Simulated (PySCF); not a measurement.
# C2H2O (SMILES C=C=O): B3LYP/aug-cc-pVDZ

Aim: the vertical ionisation energy of C2H2O at B3LYP/aug-cc-pVDZ, from 2 runs. Input form: a Python script.

Program for the calculation: PySCF 2.14.0.

1 further run of the same task is left out (set aside as unsound or not needed).

**What was measured.**

From NIST CCCBDB, for the gas: dipole moment 1.42 D.

The runs below are set against these values where they give the same quantity.

### Step 1. The system as given

C2H2O: 5 atoms, total charge 0, spin state singlet. SMILES: `C=C=O`. The coordinates come from a PBE0-D4/def2-TZVP relaxation.

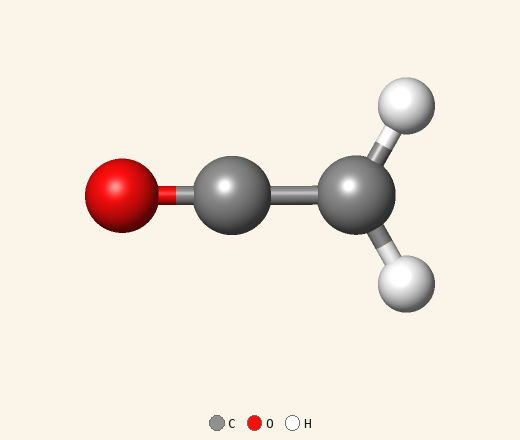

The structure, seen from a chosen angle (carbon grey, oxygen red, hydrogen white).

### Step 2. A single-point energy at B3LYP/aug-cc-pVDZ

File input.py:

```python
from pyscf import gto, dft

mol = gto.M(
    atom='''
C     -0.683703     0.527234    -0.511549
C      1.011570    -0.812204     0.685026
O      2.511446    -1.997441     1.743650
H     -2.275419    -0.410637    -1.377799
H     -0.469597     2.553776    -0.617562
''',
    charge=0,
    basis='aug-cc-pvdz',
    unit='bohr',
    max_memory=1860,
    verbose=3,
)

myscf = dft.RKS(mol)
myscf.xc = 'b3lyp'
myscf.conv_tol = 1e-10
myscf.grids.level = 5
myscf.kernel()
if not myscf.converged:
    myscf = myscf.newton().run(myscf.mo_coeff, myscf.mo_occ)

e_tot = myscf.e_tot
print('E = %.10f Eh' % e_tot)
```

Started as:

```
$ OMP_NUM_THREADS=1 python input.py
```

What it wrote:

```text
converged SCF energy = -152.623253825668
E = -152.6232538257 Eh
```

Run time: 9.6 s. Hardware: 1 thread of Arm Neoverse V2, shared host; peak memory 0.41 GiB.

### Step 3. The doublet cation

File job.py:

```python
from pyscf import gto, dft

molecule = gto.M(
    atom='''
C   -0.361800   0.279000  -0.270700
C    0.535300  -0.429800   0.362500
O    1.329000  -1.057000   0.922700
H   -1.204100  -0.217300  -0.729100
H   -0.248500   1.351400  -0.326800
''',
    basis='aug-cc-pvdz',
    charge=1,
    max_memory=1860,
    spin=1,
    verbose=3,
)

myscf = dft.UKS(molecule, xc='b3lyp')
myscf.grids.level = 5
myscf.conv_tol = 1e-10
myscf.kernel()
if not myscf.converged:
    myscf = myscf.newton().run(myscf.mo_coeff, myscf.mo_occ)

etot = myscf.e_tot
print('Final energy', etot)
```

Started as:

```
$ OMP_NUM_THREADS=1 python job.py
```

What it wrote:

```text
WARN: HOMO -0.278153675576007 >= LUMO -0.278153675576009

converged SCF energy = -152.263439651157  <S^2> = 0.75878032  2S+1 = 2.0087611
Final energy -152.2634396511573
```

Wall time 20 s (1 thread of Arm Neoverse V2, shared host); peak memory 0.44 GiB.

### Step 4. What came out

At B3LYP/aug-cc-pVDZ:

| quantity | value |
| --- | --- |
| singlet C2H2O: total energy | -152.62325 Eh |
| singlet C2H2O: dipole moment | 1.49 D |
| singlet C2H2O: HOMO energy | -6.91 eV |
| singlet C2H2O: LUMO energy | -1.25 eV |
| singlet C2H2O: HOMO–LUMO gap | 5.65 eV |
| doublet cation: total energy | -152.26344 Eh |
| doublet cation: HOMO energy (highest over α and β) | -16.38 eV |
| doublet cation: LUMO energy (lowest over α and β) | -12.71 eV |
| doublet cation: ⟨S²⟩ | 0.759 |
| vertical ionisation energy (to the doublet cation) | 9.791 eV |

In words: The vertical ionisation energy comes to 9.79 eV (226 kcal/mol). The negative HOMO energy of the first species, 6.91 eV, lies 2.88 eV below that difference. At B3LYP/aug-cc-pVDZ: The measured dipole moment is 1.42 D (NIST CCCBDB); the computed value is 0.07 D (5 %) too high.
